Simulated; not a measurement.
# Phonon dispersion of Cu

Copper (Cu, space group Fm3̄m, No. 225), with a = 3.563 Å. Frequencies computed with PBEsol by linear response on a 4 × 4 × 4 mesh of wavevectors (a plane-wave cutoff of 420 eV and 24 × 24 × 24 k-points), at the computed lattice constants.

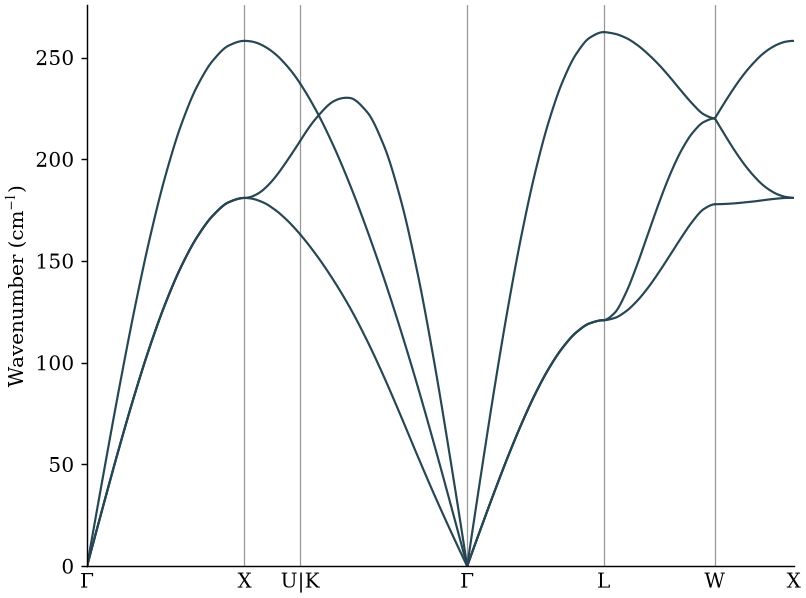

The top of the dispersion is 262 cm⁻¹, reached at L. The slopes of the acoustic branches next to Γ give speeds of sound towards X of 3.1 km/s for the two transverse waves and 4.6 km/s for the longitudinal one. The zero-point energy comes to 32.5 meV per atom.

| point | frequencies (cm⁻¹) |
| --- | --- |
| Γ | 0.0 (3×) |
| X | 181 (2×), 258 |
| U, K | 163, 209, 237 |
| L | 121 (2×), 262 |
| W | 178, 220 (2×) |

The run (DFPT phonons, PBEsol, Cu, 1 atom, k-mesh 24×24×24, cutoff 420 eV, q-mesh 4×4×4) took 5.1 min on 4 threads of Arm Neoverse V2, shared host.
